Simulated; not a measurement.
# How the atoms of TiB₂ vibrate

TiB₂, hexagonal, space group P6/mmm (No. 191). Drawn are two of the zone-centre modes. The arrows give direction and relative size of each atom's displacement. Modes computed with r²SCAN by linear response (a plane-wave cutoff of 500 eV and 21 × 21 × 16 k-points), at the computed lattice constants.

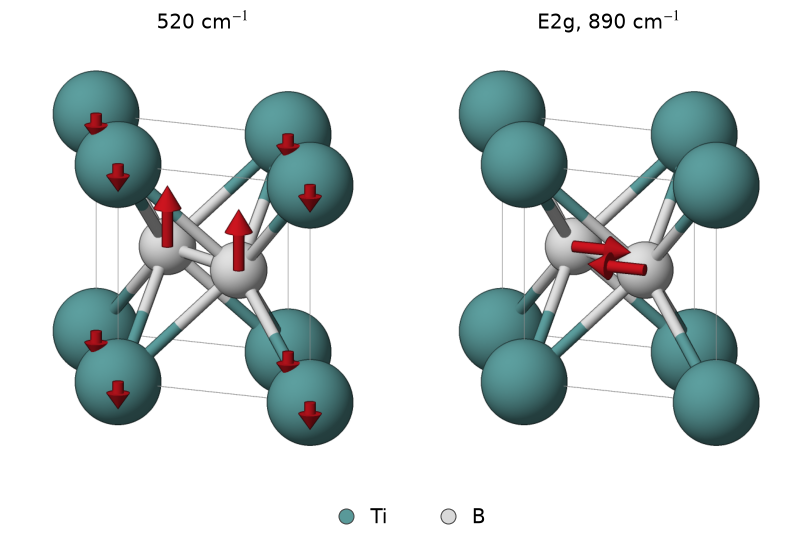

- The mode at 520 cm⁻¹: B has 69 % of the kinetic energy.
- The E2g mode at 890 cm⁻¹ is twofold, so the motion can also point elsewhere; in it only B atoms move.

Measured cost: 2.8 min on 8 threads of Intel Xeon at 2.70GHz, shared host (DFPT phonons, r2SCAN, TiB2, 3 atoms, k-mesh 21×21×16, cutoff 500 eV).
